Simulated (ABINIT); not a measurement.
Phonon calculation, with input and output: SmAg (part 1 of 4)

The run: phonon calculation of SmAg (Pm-3m, 2 atoms in the cell). Method and program: Kohn-Sham DFT of a periodic cell, PBEsol, DFT+U, unnamed-code PAW PBE default generated set, frozen core, spin-polarised (ABINIT 10.8.3).

The structure derives from an entry of the Crystallography Open Database. The geometry was changed: volume scaled by 1.04.

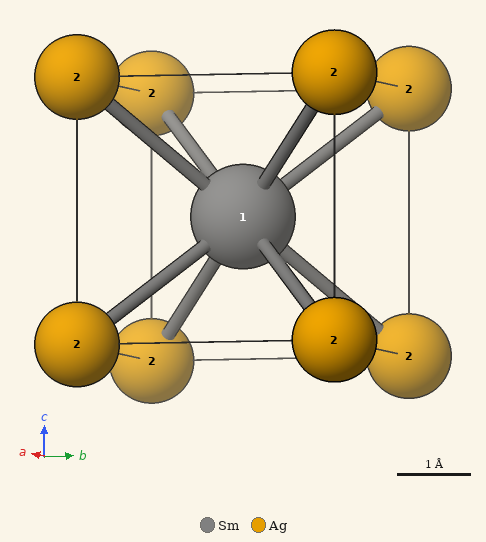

*The structure as given in the input (ball-and-stick view of the cell of the calculation, seen at an oblique angle; atoms are numbered from 1 in the order of the input). An atom can appear more than once, as a periodic image.*

Near neighbours in the periodic cell (some may lie outside the picture): Sm has 8 Ag at 3.22 Å; Ag has 8 Sm at 3.22 Å.

Input file:
```
# Datasets
ndtset 2

# Pseudopotentials
pp_dirpath "./"
pseudos "Sm.GGA_PBE-dft.xml, Ag.GGA_PBE-dft.xml"

# Structure
acell 3*1.0 Angstrom
rprim
     3.7213344902     0.0000000000     0.0000000000
     0.0000000000     3.7213344902     0.0000000000
     0.0000000000     0.0000000000     3.7213344902
ntypat 2
znucl 62 47
natom 2
typat 1 2
chkprim 0
chksymtnons 0
tolsym 1.0e-6
xred
            1/2            1/2            1/2
            0.0            0.0            0.0

# Plane-wave basis
ecut 14.0
pawecutdg 28.0
pawxcdev 0

# k points
ngkpt 8 8 8
nshiftk 1
shiftk 0.0 0.0 0.0

# Exchange and correlation
ixc -116133

# Bands and occupations
nband 30
occopt 3
tsmear 0.00734986

# Spin
nsppol 2
spinat
     0.0000000000     0.0000000000     5.0000000000
     0.0000000000     0.0000000000     0.0000000000

# DFT+U
usepawu 1
lpawu 3 2
upawu 8.0 7.0 eV
jpawu 0.9 0.9 eV
dmatpuopt 1

# SCF cycle
nstep 80

# Output
prteig 0
prtebands 0
prtwf 0
prtden 0
prtpot 0

# Dataset 1: ground state
kptopt1 1
tolvrs1 1.0e-11
prtwf1 1
tolwfr1 1.0e-14
nbdbuf1 4
nline1 6

# Dataset 2: response at q = 0 to atomic displacements
rfphon2 1
rfatpol2 1 2
rfdir2 1 1 1
getwfk2 1
kptopt2 2
nqpt2 1
qpt2 0.0 0.0 0.0
tolvrs2 1.0e-8
```

File mrgddb.in:
```
merged_DDB
SmAg
2
runo_DS1_DDB
runo_DS2_DDB
```

File anaddb.abi:
```
ddb_filepath "merged_DDB"
output_file "anaddb.abo"
outdata_prefix "ana"
asr 1
chneut 0
dipdip 0
dieflag 0
enunit 0
eivec 1
nph1l 1
qph1l 0.0 0.0 0.0 1.0
```

Command:
```bash
abinit run.abi > log 2>&1
mrgddb < mrgddb.in > mrgddb.log 2>&1
anaddb anaddb.abi > anaddb.log 2>&1
```

Output:
```
.Version 10.8.3 of ABINIT
 DATASET    1 : space group Pm -3 m (#221); Bravais cP (primitive cubic)
================================================================================
 Values of the parameters that define the memory need for DATASET  1.
     intxc =       0    ionmov =       0      iscf =      17    lmnmax =      40
     lnmax =      10     mgfft =      24  mpssoang =       4    mqgrid =    3001
     natom =       2  nloc_mem =       2    nspden =       2   nspinor =       1
    nsppol =       2      nsym =      48    n1xccc =       1    ntypat =       2
    occopt =       3   xclevel =       2
       mpw =         892          nfft =       13824          nkpt =          35
 PAW method is used; the additional fine FFT grid is defined by:
   mgfftf=        36    nfftf =     46656
================================================================================
================================================================================

 DATASET    2 : space group Pm -3 m (#221); Bravais cP (primitive cubic)
================================================================================
 Values of the parameters that define the memory need for DATASET  2 (RF).
     intxc =       0      iscf =       7    lmnmax =      40     lnmax =      10
     mgfft =      24  mpssoang =       4    mqgrid =    3001     natom =       2
  nloc_mem =       2    nspden =       2   nspinor =       1    nsppol =       2
      nsym =      48    n1xccc =       1    ntypat =       2    occopt =       3
   xclevel =       2
      nfft =       13824          nkpt =         260
================================================================================
================================================================================

--------------------------------------------------------------------------------
------------- Echo of variables that govern the present computation ------------
--------------------------------------------------------------------------------
 -outvars: echo values of preprocessed input variables --------
            acell      1.8897261259E+00  1.8897261259E+00  1.8897261259E+00 Bohr
              amu      1.50360000E+02  1.07868200E+02
          chkprim           0
      chksymtnons           0
        dmatpuopt           1
             ecut      1.40000000E+01 Hartree
           getwfk1          0
           getwfk2          1
             iscf1         17
             iscf2          7
                       outvar_i_n : Printing only first  50 k-points.
              ixc     -116133
           jdtset        1    2
            jpawu      3.30743900E-02  3.30743900E-02 Hartree
                       outvar_i_n : Printing only first  50 k-points.
           kptopt1          1
           kptopt2          2
         kptrlatt        8    0    0      0    8    0      0    0    8
          kptrlen      5.62584241E+01
            lpawu           3       2
            natom           2
            nband1         30
            nband2         30
           nbdbuf1          4
           nbdbuf2          2
           ndtset           2
            ngfft          24      24      24
          ngfftdg          36      36      36
             nkpt1         35
             nkpt2        260
            nline1          6
            nline2          4
             nqpt1          0
             nqpt2          1
           nspden           2
           nsppol           2
            nstep          80
             nsym          48
           ntypat           2
                       prtocc : prtvol=0, do not print more k-points.
                       1.000000  1.000000  1.000000  1.000000  1.000000  1.000000
                       1.000000  1.000000  1.000000  1.000000  1.000000  1.000000
                       1.000000  1.000000  1.000000  1.000000  1.000000  1.000000
                       0.000000  0.000000  0.000000  0.000000  0.000000  0.000000
                       0.000000  0.000000  0.000000  0.000000  0.000000  0.000000
                       1.000000  1.000000  1.000000  1.000000  1.000000  1.000000
                       1.000000  1.000000  1.000000  1.000000  1.000000  1.000000
                       1.000000  1.000000  1.000000  1.000000  1.000000  1.000000
                       0.000000  0.000000  0.000000  0.000000  0.000000  0.000000
                       0.000000  0.000000  0.000000  0.000000  0.000000  0.000000
                       1.000000  1.000000  1.000000  1.000000  1.000000  1.000000
                       1.000000  1.000000  1.000000  1.000000  1.000000  1.000000
                       1.000000  1.000000  1.000000  1.000000  1.000000  1.000000
                       0.000000  0.000000  0.000000  0.000000  0.000000  0.000000
                       0.000000  0.000000  0.000000  0.000000  0.000000  0.000000
                       1.000000  1.000000  1.000000  1.000000  1.000000  1.000000
                       1.000000  1.000000  1.000000  1.000000  1.000000  1.000000
                       1.000000  1.000000  1.000000  1.000000  1.000000  1.000000
                       0.000000  0.000000  0.000000  0.000000  0.000000  0.000000
                       0.000000  0.000000  0.000000  0.000000  0.000000  0.000000
                       1.000000  1.000000  1.000000  1.000000  1.000000  1.000000
                       1.000000  1.000000  1.000000  1.000000  1.000000  1.000000
                       1.000000  1.000000  1.000000  1.000000  1.000000  1.000000
                       0.000000  0.000000  0.000000  0.000000  0.000000  0.000000
                       0.000000  0.000000  0.000000  0.000000  0.000000  0.000000
                       1.000000  1.000000  1.000000  1.000000  1.000000  1.000000
                       1.000000  1.000000  1.000000  1.000000  1.000000  1.000000
                       1.000000  1.000000  1.000000  1.000000  1.000000  1.000000
                       0.000000  0.000000  0.000000  0.000000  0.000000  0.000000
                       0.000000  0.000000  0.000000  0.000000  0.000000  0.000000
                       1.000000  1.000000  1.000000  1.000000  1.000000  1.000000
                       1.000000  1.000000  1.000000  1.000000  1.000000  1.000000
                       1.000000  1.000000  1.000000  1.000000  1.000000  1.000000
                       0.000000  0.000000  0.000000  0.000000  0.000000  0.000000
                       0.000000  0.000000  0.000000  0.000000  0.000000  0.000000
                       1.000000  1.000000  1.000000  1.000000  1.000000  1.000000
                       1.000000  1.000000  1.000000  1.000000  1.000000  1.000000
                       1.000000  1.000000  1.000000  1.000000  1.000000  1.000000
                       0.000000  0.000000  0.000000  0.000000  0.000000  0.000000
                       0.000000  0.000000  0.000000  0.000000  0.000000  0.000000
                       1.000000  1.000000  1.000000  1.000000  1.000000  1.000000
                       1.000000  1.000000  1.000000  1.000000  1.000000  1.000000
                       1.000000  1.000000  1.000000  1.000000  1.000000  1.000000
                       0.000000  0.000000  0.000000  0.000000  0.000000  0.000000
                       0.000000  0.000000  0.000000  0.000000  0.000000  0.000000
                       1.000000  1.000000  1.000000  1.000000  1.000000  1.000000
                       1.000000  1.000000  1.000000  1.000000  1.000000  1.000000
                       1.000000  1.000000  1.000000  1.000000  1.000000  1.000000
                       0.000000  0.000000  0.000000  0.000000  0.000000  0.000000
                       0.000000  0.000000  0.000000  0.000000  0.000000  0.000000
                       1.000000  1.000000  1.000000  1.000000  1.000000  1.000000
                       1.000000  1.000000  1.000000  1.000000  1.000000  1.000000
                       1.000000  1.000000  1.000000  1.000000  1.000000  1.000000
                       0.000000  0.000000  0.000000  0.000000  0.000000  0.000000
                       0.000000  0.000000  0.000000  0.000000  0.000000  0.000000
                       1.000000  1.000000  1.000000  1.000000  1.000000  1.000000
                       1.000000  1.000000  1.000000  1.000000  1.000000  1.000000
                       1.000000  1.000000  1.000000  1.000000  1.000000  1.000000
                       0.000000  0.000000  0.000000  0.000000  0.000000  0.000000
                       0.000000  0.000000  0.000000  0.000000  0.000000  0.000000
                       1.000000  1.000000  1.000000  1.000000  1.000000  1.000000
                       1.000000  1.000000  1.000000  1.000000  1.000000  1.000000
                       1.000000  1.000000  1.000000  1.000000  1.000000  1.000000
                       0.000000  0.000000  0.000000  0.000000  0.000000  0.000000
                       0.000000  0.000000  0.000000  0.000000  0.000000  0.000000
                       1.000000  1.000000  1.000000  1.000000  1.000000  1.000000
                       1.000000  1.000000  1.000000  1.000000  1.000000  1.000000
                       1.000000  1.000000  1.000000  1.000000  1.000000  1.000000
                       0.000000  0.000000  0.000000  0.000000  0.000000  0.000000
                       0.000000  0.000000  0.000000  0.000000  0.000000  0.000000
                       1.000000  1.000000  1.000000  1.000000  1.000000  1.000000
                       1.000000  1.000000  1.000000  1.000000  1.000000  1.000000
                       1.000000  1.000000  1.000000  1.000000  1.000000  1.000000
                       0.000000  0.000000  0.000000  0.000000  0.000000  0.000000
                       0.000000  0.000000  0.000000  0.000000  0.000000  0.000000
                       1.000000  1.000000  1.000000  1.000000  1.000000  1.000000
                       1.000000  1.000000  1.000000  1.000000  1.000000  1.000000
                       1.000000  1.000000  1.000000  1.000000  1.000000  1.000000
                       0.000000  0.000000  0.000000  0.000000  0.000000  0.000000
                       0.000000  0.000000  0.000000  0.000000  0.000000  0.000000
                       1.000000  1.000000  1.000000  1.000000  1.000000  1.000000
                       1.000000  1.000000  1.000000  1.000000  1.000000  1.000000
                       1.000000  1.000000  1.000000  1.000000  1.000000  1.000000
                       0.000000  0.000000  0.000000  0.000000  0.000000  0.000000
                       0.000000  0.000000  0.000000  0.000000  0.000000  0.000000
                       1.000000  1.000000  1.000000  1.000000  1.000000  1.000000
                       1.000000  1.000000  1.000000  1.000000  1.000000  1.000000
                       1.000000  1.000000  1.000000  1.000000  1.000000  1.000000
                       0.000000  0.000000  0.000000  0.000000  0.000000  0.000000
                       0.000000  0.000000  0.000000  0.000000  0.000000  0.000000
                       1.000000  1.000000  1.000000  1.000000  1.000000  1.000000
                       1.000000  1.000000  1.000000  1.000000  1.000000  1.000000
                       1.000000  1.000000  1.000000  1.000000  1.000000  1.000000
                       0.000000  0.000000  0.000000  0.000000  0.000000  0.000000
                       0.000000  0.000000  0.000000  0.000000  0.000000  0.000000
                       1.000000  1.000000  1.000000  1.000000  1.000000  1.000000
                       1.000000  1.000000  1.000000  1.000000  1.000000  1.000000
                       1.000000  1.000000  1.000000  1.000000  1.000000  1.000000
                       0.000000  0.000000  0.000000  0.000000  0.000000  0.000000
                       0.000000  0.000000  0.000000  0.000000  0.000000  0.000000
                       1.000000  1.000000  1.000000  1.000000  1.000000  1.000000
                       1.000000  1.000000  1.000000  1.000000  1.000000  1.000000
                       1.000000  1.000000  1.000000  1.000000  1.000000  1.000000
                       0.000000  0.000000  0.000000  0.000000  0.000000  0.000000
                       0.000000  0.000000  0.000000  0.000000  0.000000  0.000000
                       1.000000  1.000000  1.000000  1.000000  1.000000  1.000000
                       1.000000  1.000000  1.000000  1.000000  1.000000  1.000000
                       1.000000  1.000000  1.000000  1.000000  1.000000  1.000000
                       0.000000  0.000000  0.000000  0.000000  0.000000  0.000000
                       0.000000  0.000000  0.000000  0.000000  0.000000  0.000000
                       1.000000  1.000000  1.000000  1.000000  1.000000  1.000000
                       1.000000  1.000000  1.000000  1.000000  1.000000  1.000000
                       1.000000  1.000000  1.000000  1.000000  1.000000  1.000000
                       0.000000  0.000000  0.000000  0.000000  0.000000  0.000000
                       0.000000  0.000000  0.000000  0.000000  0.000000  0.000000
                       1.000000  1.000000  1.000000  1.000000  1.000000  1.000000
                       1.000000  1.000000  1.000000  1.000000  1.000000  1.000000
                       1.000000  1.000000  1.000000  1.000000  1.000000  1.000000
                       0.000000  0.000000  0.000000  0.000000  0.000000  0.000000
                       0.000000  0.000000  0.000000  0.000000  0.000000  0.000000
                       1.000000  1.000000  1.000000  1.000000  1.000000  1.000000
                       1.000000  1.000000  1.000000  1.000000  1.000000  1.000000
                       1.000000  1.000000  1.000000  1.000000  1.000000  1.000000
                       0.000000  0.000000  0.000000  0.000000  0.000000  0.000000
                       0.000000  0.000000  0.000000  0.000000  0.000000  0.000000
                       1.000000  1.000000  1.000000  1.000000  1.000000  1.000000
                       1.000000  1.000000  1.000000  1.000000  1.000000  1.000000
                       1.000000  1.000000  1.000000  1.000000  1.000000  1.000000
                       0.000000  0.000000  0.000000  0.000000  0.000000  0.000000
                       0.000000  0.000000  0.000000  0.000000  0.000000  0.000000
                       1.000000  1.000000  1.000000  1.000000  1.000000  1.000000
                       1.000000  1.000000  1.000000  1.000000  1.000000  1.000000
                       1.000000  1.000000  1.000000  1.000000  1.000000  1.000000
                       0.000000  0.000000  0.000000  0.000000  0.000000  0.000000
                       0.000000  0.000000  0.000000  0.000000  0.000000  0.000000
                       1.000000  1.000000  1.000000  1.000000  1.000000  1.000000
                       1.000000  1.000000  1.000000  1.000000  1.000000  1.000000
                       1.000000  1.000000  1.000000  1.000000  1.000000  1.000000
                       0.000000  0.000000  0.000000  0.000000  0.000000  0.000000
                       0.000000  0.000000  0.000000  0.000000  0.000000  0.000000
                       1.000000  1.000000  1.000000  1.000000  1.000000  1.000000
                       1.000000  1.000000  1.000000  1.000000  1.000000  1.000000
                       1.000000  1.000000  1.000000  1.000000  1.000000  1.000000
                       0.000000  0.000000  0.000000  0.000000  0.000000  0.000000
                       0.000000  0.000000  0.000000  0.000000  0.000000  0.000000
                       1.000000  1.000000  1.000000  1.000000  1.000000  1.000000
                       1.000000  1.000000  1.000000  1.000000  1.000000  1.000000
                       1.000000  1.000000  1.000000  1.000000  1.000000  1.000000
                       0.000000  0.000000  0.000000  0.000000  0.000000  0.000000
                       0.000000  0.000000  0.000000  0.000000  0.000000  0.000000
                       1.000000  1.000000  1.000000  1.000000  1.000000  1.000000
                       1.000000  1.000000  1.000000  1.000000  1.000000  1.000000
                       1.000000  1.000000  1.000000  1.000000  1.000000  1.000000
                       0.000000  0.000000  0.000000  0.000000  0.000000  0.000000
                       0.000000  0.000000  0.000000  0.000000  0.000000  0.000000
                       1.000000  1.000000  1.000000  1.000000  1.000000  1.000000
                       1.000000  1.000000  1.000000  1.000000  1.000000  1.000000
                       1.000000  1.000000  1.000000  1.000000  1.000000  1.000000
                       0.000000  0.000000  0.000000  0.000000  0.000000  0.000000
                       0.000000  0.000000  0.000000  0.000000  0.000000  0.000000
                       1.000000  1.000000  1.000000  1.000000  1.000000  1.000000
                       1.000000  1.000000  1.000000  1.000000  1.000000  1.000000
                       1.000000  1.000000  1.000000  1.000000  1.000000  1.000000
                       0.000000  0.000000  0.000000  0.000000  0.000000  0.000000
                       0.000000  0.000000  0.000000  0.000000  0.000000  0.000000
                       1.000000  1.000000  1.000000  1.000000  1.000000  1.000000
                       1.000000  1.000000  1.000000  1.000000  1.000000  1.000000
                       1.000000  1.000000  1.000000  1.000000  1.000000  1.000000
                       0.000000  0.000000  0.000000  0.000000  0.000000  0.000000
                       0.000000  0.000000  0.000000  0.000000  0.000000  0.000000
                       1.000000  1.000000  1.000000  1.000000  1.000000  1.000000
                       1.000000  1.000000  1.000000  1.000000  1.000000  1.000000
                       1.000000  1.000000  1.000000  1.000000  1.000000  1.000000
                       0.000000  0.000000  0.000000  0.000000  0.000000  0.000000
                       0.000000  0.000000  0.000000  0.000000  0.000000  0.000000
                       1.000000  1.000000  1.000000  1.000000  1.000000  1.000000
                       1.000000  1.000000  1.000000  1.000000  1.000000  1.000000
                       1.000000  1.000000  1.000000  1.000000  1.000000  1.000000
                       0.000000  0.000000  0.000000  0.000000  0.000000  0.000000
```

Time and hardware: a run of the PBEsol+U phonon calculation behind this took 38 min of wall time on one thread of Arm Neoverse V1. The host was shared with other jobs.
